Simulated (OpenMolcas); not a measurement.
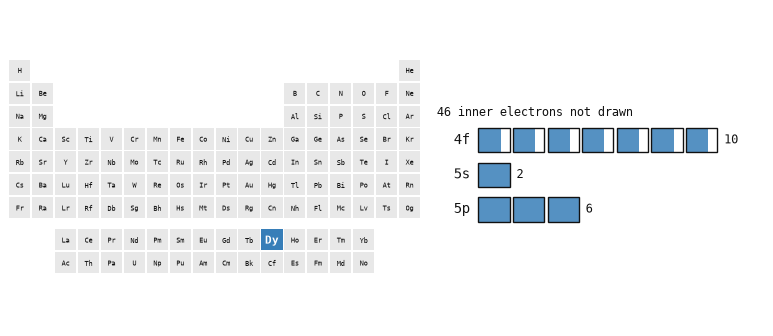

Left, the place of dysprosium in the periodic table; right, the outer shells of the leading configuration of the lowest level: a box for each of the 2l + 1 orbitals, shaded by the share of the shell that is filled, with the electron count at the right.

Dy²⁺: multiconfigurational calculation (part 1 of 2)

System: Dy²⁺, among 6 point charges of −1.5 e at 2.45 Å, tetragonal octahedron (D4h), axial distortion 1.03, whose field is part of the energies.
Method: state-averaged CASSCF, active space 10 electrons in the shell 4f, basis ANO-RCC-VDZP, DKH2 scalar Hamiltonian, spin-orbit coupling by RASSI with atomic mean-field integrals (OpenMolcas).

## The input
```
&GATEWAY
Coord
1

Dy 0.0 0.0 0.0
Basis=ANO-RCC-VDZP
Group=XYZ
NoMove
AngMom=0.0 0.0 0.0
AMFI
XField
3 Angstrom 0
2.450000 0.000000 0.000000 -1.500000
0.000000 2.450000 0.000000 -1.500000
0.000000 0.000000 2.523500 -1.500000
&SEWARD
&RASSCF
FileOrb=start.orb
Symmetry=1
Spin=5
nActEl=10 0 0
Inactive=15 12
Ras2=0 7
CIRoot=35 35 1
SDav=35
CIMx=300
Iter=120 100
PrWF=0.3
OrbListing=Nothing
MaxOrb=0
>>> COPY $Project.JobIph JOB001
&RASSCF
FileOrb=start.orb
Symmetry=1
Spin=3
nActEl=10 0 0
Inactive=15 12
Ras2=0 7
CIRoot=162 162 1
SDav=210
CIMx=300
Iter=120 100
PrWF=0.3
OrbListing=Nothing
MaxOrb=0
CIOnly
>>> COPY $Project.JobIph JOB002
&RASSCF
FileOrb=start.orb
Symmetry=1
Spin=1
nActEl=10 0 0
Inactive=15 12
Ras2=0 7
CIRoot=162 162 1
SDav=196
CIMx=300
Iter=120 100
PrWF=0.3
OrbListing=Nothing
MaxOrb=0
CIOnly
>>> COPY $Project.JobIph JOB003
&RASSI
NrOfJobIphs=3 33 106 31
1 2 3 4 5 6 7 8 9 10 11 12 13 14 15 16 17 18 19 20 21 22 23 24 25 26 27
28 29 30 31 32 33
1 2 3 4 5 6 7 8 9 10 11 12 13 14 15 16 17 18 19 20 21 22 23 24 25 26 27
28 29 30 31 32 33 34 35 36 37 38 39 40 41 42 43 44 45 46 47 48 49 50 51
52 53 54 55 56 57 58 59 60 61 62 63 64 65 66 67 68 69 70 71 72 73 74 75
76 77 78 79 80 81 82 83 84 85 86 87 88 89 90 91 92 93 94 95 96 97 98 99
100 101 102 103 104 105 106
1 2 3 4 5 6 7 8 9 10 11 12 13 14 15 16 17 18 19 20 21 22 23 24 25 26 27
28 29 30 31
IphNames
JOB001
JOB002
JOB003
EJob
SpinOrbit
DIPRint=1.0
SOCoupling=1000.0
Subsets=2
Property=9
'ANGMOM' 1 'ANGMOM' 2 'ANGMOM' 3 'MLTPL  1' 1 'MLTPL  1' 2 'MLTPL  1' 3
'AMFI' 1 'AMFI' 2 'AMFI' 3
SOProperty=3
'ANGMOM' 1 'ANGMOM' 2 'ANGMOM' 3
```

The file start.orb holds starting orbitals from an earlier step. A driver script formed the levels outside the program, from RASSI's spin-orbit matrix and the active-space energies, averaged over the components of each term or state.

Command:
```bash
OMP_NUM_THREADS=1 MOLCAS_MEM=2252 MOLCAS_PROJECT=a pymolcas a.inp > a.log  # once for each step of the input, in one work folder
```

## Log (extracts)
```
--- SEWARD ---
Basis set label: DY.ANO-RCC...7S6P4D2F1G.

      Electronic valence basis set:
      ------------------
      Associated Effective Charge  66.000000 au
      Associated Actual Charge     66.000000 au
      Nuclear Model: Point charge

      Shell  nPrim  nBasis  Cartesian Spherical Contaminant
         s      25       7        X
         p      22       6        X
         d      15       4                 X
         f      11       2                 X
         g       4       1                 X
                  Relativistic Douglas-Kroll-Hess integrals:
                    - DKH order of Hamiltonian: 2
                    - DKH order of Properties : 0
                  Atomic mean-field integrals
--- RASSCF ---
Wave function specifications:
      -----------------------------

      Number of closed shell electrons          54
      Number of electrons in active shells      10
      Max number of holes in RAS1 space          0
      Max nr of electrons in RAS3 space          0
      Number of inactive orbitals               27
      Number of active orbitals                  7
      Number of secondary orbitals              34
      Spin quantum number                      2.0
      State symmetry                             1
Orbital specifications:
      -----------------------

      Symmetry species                           1   2
                                                ag  au
      Frozen orbitals                            0   0
      Inactive orbitals                         15  12
      Active orbitals                            0   7
      RAS1 orbitals                              0   0
      RAS2 orbitals                              0   7
      RAS3 orbitals                              0   0
      Secondary orbitals                        21  13
      Deleted orbitals                           0   0
      Number of basis functions                 36  32
      Number of CSFs                            35
      Number of root(s) required                35
      Iter CI   SX   CI       RASSCF       Energy    max ROT     max BLB   max BLB  Level Ln srch  Step   QN
          iter iter root      energy       change     param      element    value   shift minimum  type update
 Nr of preliminary CI iterations:   1
      Total energies have been shifted. Add               -12000.00 au
        1   1   11    0  -149.53283639    0.00E+00  -3.14E-02   14  27 2 -1.16E-01*  0.05   0.00    SX    NO
        2   1   10    0  -149.52868152    4.15E-03* -3.54E-02   16  29 2  1.34E-01*  0.00   0.00    SX    NO
        3   1   11    0  -149.51736860    1.13E-02* -4.41E-02   14  27 2 -1.66E-01*  0.10   0.00    SX    NO
        4   1   10    0  -149.50218013    1.52E-02* -5.30E-02   14  27 2  2.07E-01*  0.00   0.00    SX    NO
        5   1   11    0  -149.48184718    2.03E-02* -3.45E-02   14  27 2 -2.40E-01*  0.17   0.45    SX   YES
        6   1   10    0  -149.54643570   -6.46E-02*  6.05E-03   16  29 2  4.68E-02*  0.00   0.84    QN   YES
        7   1   10    0  -149.54886493   -2.43E-03*  9.96E-04   14  27 2 -4.40E-03*  0.00   0.92    QN   YES
        8   1    8    0  -149.54889001   -2.51E-05*  2.46E-04   16  25 2 -1.55E-04*  0.00   0.98    QN   YES
        9   1    7    0  -149.54889013   -1.25E-07* -4.80E-05   16  29 2  3.09E-05   0.00   0.85    QN   YES
       10   1    5    0  -149.54889014   -6.57E-09   1.15E-06    9  25 2 -3.55E-06   0.00   1.02    QN   YES
      Convergence after 10 iterations
       11   1    5    0  -149.54889014   -3.09E-11   1.15E-06   14  27 1  3.56E-07   0.00   1.02    QN   YES
      Natural orbitals and occupation numbers for root  1
      sym 2:   1.303246   1.734198   1.188206   1.752176   1.188207   1.530720   1.303247
      Natural orbitals and occupation numbers for root  2
      sym 2:   1.522260   1.534957   1.001793   1.464997   1.477087   1.542499   1.456406
      Natural orbitals and occupation numbers for root  3
      sym 2:   1.456406   1.534957   1.464997   1.522260   1.001793   1.542499   1.477087
::    RASSCF root number  1 Total energy: -12149.62427274
::    RASSCF root number  2 Total energy: -12149.62426859
::    RASSCF root number  3 Total energy: -12149.62426859
::    RASSCF root number  4 Total energy: -12149.62426624
::    RASSCF root number  5 Total energy: -12149.62385341
::    RASSCF root number  6 Total energy: -12149.62385066
::    RASSCF root number  7 Total energy: -12149.62339568
::    RASSCF root number  8 Total energy: -12149.62331853
::    RASSCF root number  9 Total energy: -12149.62331853
::    RASSCF root number 10 Total energy: -12149.62320488
::    RASSCF root number 11 Total energy: -12149.62317511
::    RASSCF root number 12 Total energy: -12149.62317511
::    RASSCF root number 13 Total energy: -12149.62309444
::    RASSCF root number 14 Total energy: -12149.54955776
::    RASSCF root number 15 Total energy: -12149.54955776
::    RASSCF root number 16 Total energy: -12149.54901611
::    RASSCF root number 17 Total energy: -12149.54892478
::    RASSCF root number 18 Total energy: -12149.54879629
::    RASSCF root number 19 Total energy: -12149.54865389
::    RASSCF root number 20 Total energy: -12149.54865389
::    RASSCF root number 21 Total energy: -12149.54812957
::    RASSCF root number 22 Total energy: -12149.50740301
::    RASSCF root number 23 Total energy: -12149.50740301
::    RASSCF root number 24 Total energy: -12149.50734742
::    RASSCF root number 25 Total energy: -12149.50613852
::    RASSCF root number 26 Total energy: -12149.50600267
::    RASSCF root number 27 Total energy: -12149.50553232
::    RASSCF root number 28 Total energy: -12149.50544563
::    RASSCF root number 29 Total energy: -12149.50544563
::    RASSCF root number 30 Total energy: -12149.50464069
--- RASSCF ---
Wave function specifications:
      -----------------------------

      Number of closed shell electrons          54
      Number of electrons in active shells      10
      Max number of holes in RAS1 space          0
      Max nr of electrons in RAS3 space          0
      Number of inactive orbitals               27
      Number of active orbitals                  7
      Number of secondary orbitals              34
      Spin quantum number                      1.0
      State symmetry                             1
Orbital specifications:
      -----------------------

      Symmetry species                           1   2
                                                ag  au
      Frozen orbitals                            0   0
      Inactive orbitals                         15  12
      Active orbitals                            0   7
      RAS1 orbitals                              0   0
      RAS2 orbitals                              0   7
      RAS3 orbitals                              0   0
      Secondary orbitals                        21  13
      Deleted orbitals                           0   0
      Number of basis functions                 36  32
      Number of CSFs                           210
      Number of root(s) required               162
      Iter CI   SX   CI       RASSCF       Energy    max ROT     max BLB   max BLB  Level Ln srch  Step   QN
          iter iter root      energy       change     param      element    value   shift minimum  type update
 Nr of preliminary CI iterations:   1
        1   1    0    0-12149.44771956    0.00E+00   0.00E+00   18  31 2 -9.67E-03*  0.00   0.00    SX    NO
      Natural orbitals and occupation numbers for root  1
      sym 2:   1.393905   1.435178   1.466252   1.426524   1.466353   1.418613   1.393174
      Natural orbitals and occupation numbers for root  2
      sym 2:   1.393174   1.435178   1.466353   1.426524   1.466252   1.418613   1.393905
      Natural orbitals and occupation numbers for root  3
      sym 2:   1.440407   1.439763   1.408367   1.418489   1.408367   1.444202   1.440407
::    RASSCF root number  1 Total energy: -12149.53516661
::    RASSCF root number  2 Total energy: -12149.53516661
::    RASSCF root number  3 Total energy: -12149.53510697
::    RASSCF root number  4 Total energy: -12149.53509896
::    RASSCF root number  5 Total energy: -12149.53509896
::    RASSCF root number  6 Total energy: -12149.53509509
::    RASSCF root number  7 Total energy: -12149.53498267
::    RASSCF root number  8 Total energy: -12149.53495907
::    RASSCF root number  9 Total energy: -12149.53492531
::    RASSCF root number 10 Total energy: -12149.53492531
::    RASSCF root number 11 Total energy: -12149.53491079
::    RASSCF root number 12 Total energy: -12149.53490979
::    RASSCF root number 13 Total energy: -12149.53488119
::    RASSCF root number 14 Total energy: -12149.53488119
::    RASSCF root number 15 Total energy: -12149.53487209
::    RASSCF root number 16 Total energy: -12149.51082689
::    RASSCF root number 17 Total energy: -12149.51076880
::    RASSCF root number 18 Total energy: -12149.51076880
::    RASSCF root number 19 Total energy: -12149.51066752
::    RASSCF root number 20 Total energy: -12149.51031617
::    RASSCF root number 21 Total energy: -12149.51031617
::    RASSCF root number 22 Total energy: -12149.51013370
::    RASSCF root number 23 Total energy: -12149.50989726
::    RASSCF root number 24 Total energy: -12149.50989726
::    RASSCF root number 25 Total energy: -12149.50988570
::    RASSCF root number 26 Total energy: -12149.50974646
::    RASSCF root number 27 Total energy: -12149.50093331
::    RASSCF root number 28 Total energy: -12149.50093331
::    RASSCF root number 29 Total energy: -12149.50091524
::    RASSCF root number 30 Total energy: -12149.50090820
--- RASSCF ---
Wave function specifications:
      -----------------------------

      Number of closed shell electrons          54
      Number of electrons in active shells      10
      Max number of holes in RAS1 space          0
      Max nr of electrons in RAS3 space          0
      Number of inactive orbitals               27
      Number of active orbitals                  7
      Number of secondary orbitals              34
      Spin quantum number                      0.0
      State symmetry                             1
Orbital specifications:
      -----------------------

      Symmetry species                           1   2
                                                ag  au
      Frozen orbitals                            0   0
      Inactive orbitals                         15  12
      Active orbitals                            0   7
      RAS1 orbitals                              0   0
      RAS2 orbitals                              0   7
      RAS3 orbitals                              0   0
      Secondary orbitals                        21  13
      Deleted orbitals                           0   0
      Number of basis functions                 36  32
      Number of CSFs                           196
      Number of root(s) required               162
      Iter CI   SX   CI       RASSCF       Energy    max ROT     max BLB   max BLB  Level Ln srch  Step   QN
          iter iter root      energy       change     param      element    value   shift minimum  type update
 Nr of preliminary CI iterations:   1
        1   1    0    0-12149.37259268    0.00E+00   0.00E+00   18  31 2 -1.67E-02*  0.00   0.00    SX    NO
      Natural orbitals and occupation numbers for root  1
      sym 2:   1.319326   1.272789   1.810682   1.113471   1.803618   1.368913   1.311200
      Natural orbitals and occupation numbers for root  2
      sym 2:   1.311200   1.272789   1.803618   1.113471   1.810682   1.368913   1.319326
      Natural orbitals and occupation numbers for root  3
      sym 2:   1.364275   1.397941   1.617629   1.241633   1.617629   1.396618   1.364275
::    RASSCF root number  1 Total energy: -12149.48107305
::    RASSCF root number  2 Total energy: -12149.48107305
::    RASSCF root number  3 Total energy: -12149.48103707
::    RASSCF root number  4 Total energy: -12149.48103678
::    RASSCF root number  5 Total energy: -12149.48096896
::    RASSCF root number  6 Total energy: -12149.48096129
::    RASSCF root number  7 Total energy: -12149.48091706
::    RASSCF root number  8 Total energy: -12149.48091706
::    RASSCF root number  9 Total energy: -12149.48081507
::    RASSCF root number 10 Total energy: -12149.48071617
::    RASSCF root number 11 Total energy: -12149.48070642
::    RASSCF root number 12 Total energy: -12149.48070642
::    RASSCF root number 13 Total energy: -12149.48070057
::    RASSCF root number 14 Total energy: -12149.48036059
::    RASSCF root number 15 Total energy: -12149.48033993
::    RASSCF root number 16 Total energy: -12149.48033993
::    RASSCF root number 17 Total energy: -12149.48032176
::    RASSCF root number 18 Total energy: -12149.46504479
::    RASSCF root number 19 Total energy: -12149.46504479
::    RASSCF root number 20 Total energy: -12149.46502545
::    RASSCF root number 21 Total energy: -12149.46395826
::    RASSCF root number 22 Total energy: -12149.46383715
::    RASSCF root number 23 Total energy: -12149.45336466
::    RASSCF root number 24 Total energy: -12149.45285765
::    RASSCF root number 25 Total energy: -12149.45285765
::    RASSCF root number 26 Total energy: -12149.45229999
::    RASSCF root number 27 Total energy: -12149.45226483
::    RASSCF root number 28 Total energy: -12149.45192000
::    RASSCF root number 29 Total energy: -12149.45111738
::    RASSCF root number 30 Total energy: -12149.45096481
```

(Continued in part 2.) Outcome of the run: converged.

The OpenMolcas run behind this took 61 s of wall time on one thread of Arm Neoverse V2. The host was shared with other jobs.
